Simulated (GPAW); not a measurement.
Consider SiOs (Pm-3m).

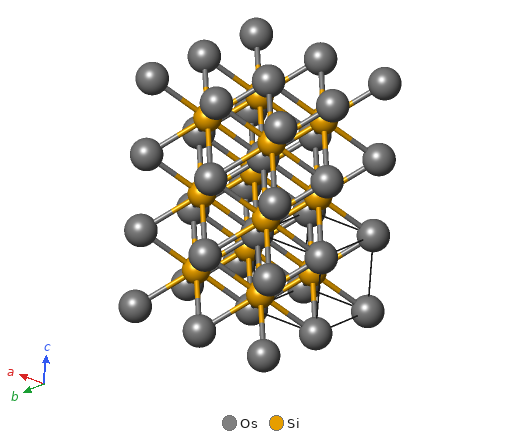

The structure (osmium grey, silicon orange). 2×2×3 cells are drawn. Some periodic images of atoms are drawn too.

```xyz
2
Lattice="2.9378 0.0000 0.0000 0.0000 2.9378 0.0000 0.0000 0.0000 2.9378" Properties=species:S:1:pos:R:3 pbc="T T T"
Os    0.0000    0.0000    0.0000
Si    1.4689    1.4689    1.4689
```

Absorber: atom 2, with 8 Os at 2.54 Å and 6 Si at 2.94 Å (cube and octahedron, as in bcc, site symmetry m-3m). Method: GPAW, LDA, excited-electron core hole (neutral cell), 16-atom cell with 5.9 Å between holes, 5×5×5 k points, dipole transitions, Gaussian full width 0.9 eV up to 4 eV, rising linearly to 3.5 eV at 25 eV, without spin-orbit coupling.

Q: Where do the maxima of the Si K edge fall?

Main maxima up to 24 eV above the zero (height): 1.2 eV (1.74), 2.5 eV (1.47), 5.0 eV (1.96) and 10.1 eV (1.02). A K edge sees empty p states on the absorber. The total-energy difference is 1844.36 eV. One term is added: -14.86 eV, since the hole is spin-paired here and a spin-polarised one costs that much less in the free atom (computed apart). The photon energy is then 1829.50 eV. The tabulated edge of the element is 1839 eV. The functional leaves an error in such absolute values: in the free atom LDA prices this hole 7.8 eV below PBE (computed apart), and PBE is itself good to a few eV.

The Si K spectrum (energy from the lowest empty level; intensity scaled to a mean of 1 over the first 20 eV):

```csv
E (eV),intensity
-2.0,0.00
-0.5,0.08
1.0,1.63
2.5,1.47
4.0,1.91
5.5,1.82
7.0,1.13
8.5,0.68
10.0,1.02
11.5,0.92
13.0,0.86
14.5,0.74
16.0,0.62
17.5,0.49
19.0,0.31
20.5,0.26
22.0,0.48
23.5,0.84
25.0,1.05
26.5,1.02
28.0,0.92
29.5,0.86
31.0,0.78
```

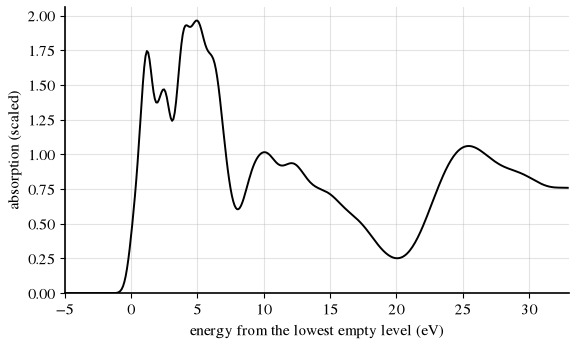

The Si K edge.

The holes are only 5.9 Å apart, so the shape is probably not converged with cell size; no larger cell was run here. The structure is a computed Materials Project entry and may be a hypothetical form.

Wall times of the underlying runs (GPAW, LDA, SiOs, cutoff 430 eV), all on 2 MPI ranks of Arm Neoverse V2, shared host:

| run | atoms | k-mesh | spectrum's k-mesh | empty bands | core hole | wall time |
| --- | --- | --- | --- | --- | --- | --- |
| SCF | 2 | 8×8×8 | – | – | – | 4 s |
| core-level spectrum | 16 | 4×4×4 | 5×5×5 | 163 | XCH | 6.3 min |

[Banner, clock and machine lines of the logs are left out without a mark of their own.]

[Logs are printed without paths, hosts, clocks, repeated set-up lines and the standing remarks that a program may print on its own settings, such as how far it seeks lower states.]

[Hosts, paths, dates, database ids (printed as entryN), source tags and the programs' standing remarks are cut or masked in the printed files.]

[Lists of maxima count a maximum above −3 eV only where it reaches 4 % of the highest in the window and stands out from its surroundings by 2 % of it (1.5 % where it reaches 55 %); shoulders and weaker maxima are passed over, and of the rest the first, up to two pre-edge ones and the few strongest are named.]
